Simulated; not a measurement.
# Optical absorption of WSe₂ by PBE, LDA and r²SCAN

WSe₂ (space group P6₃/mmc, No. 194); a = 3.290 Å and c = 12.970 Å. The same cell was run with PBE, LDA and r²SCAN on 9 × 9 × 2 k-points with the bands interpolated in between, from independent transitions between the bands. The plot shows ε₂ for a field along the optic axis.

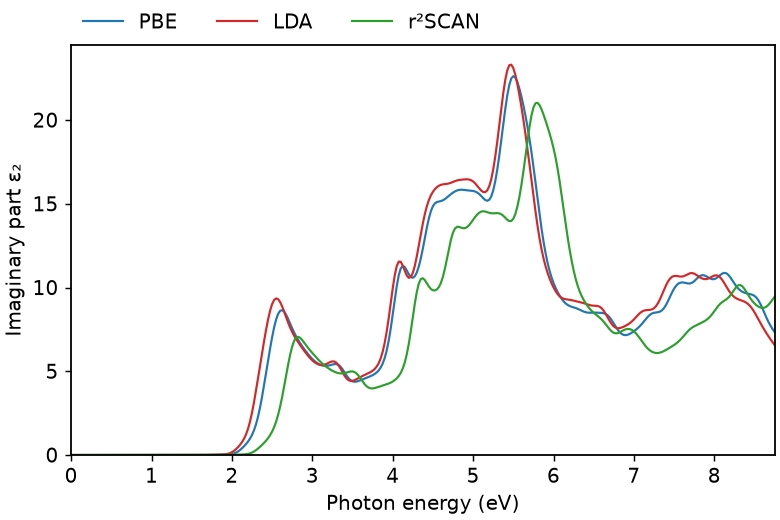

```
functional  smallest vertical gap (eV)  ε∞, field along the optic axis
       PBE                        1.53                           10.71
       LDA                        1.51                           11.07
    r²SCAN                        1.65                            9.76
```

r²SCAN opens the widest vertical gap, 1.65 eV, 0.14 eV more than LDA, and has the lowest ε∞. Local fields are left out. With PBE the smallest gap of all, 0.97 eV, is indirect; the weak absorption that sets in there needs phonons and is missing here. These functionals as a rule give too small a gap, while the missing spin–orbit coupling, sizeable for W, as a rule widens it.

Unless a measurement is named, the values are calculated.

Measured cost of the runs behind these results (SCF, optical response and bands, WSe2, 6 atoms, k-mesh 8×8×2, dense mesh 9×9×2), all on 4 threads of Intel Xeon at 2.50GHz (Skylake/Cascade Lake), shared host:

| level | cutoff | wall time |
| --- | --- | --- |
| LDA | 420 eV | 2.8 min |
| r2SCAN | 500 eV | 3.4 min |
| PBE | 420 eV | 2.6 min |
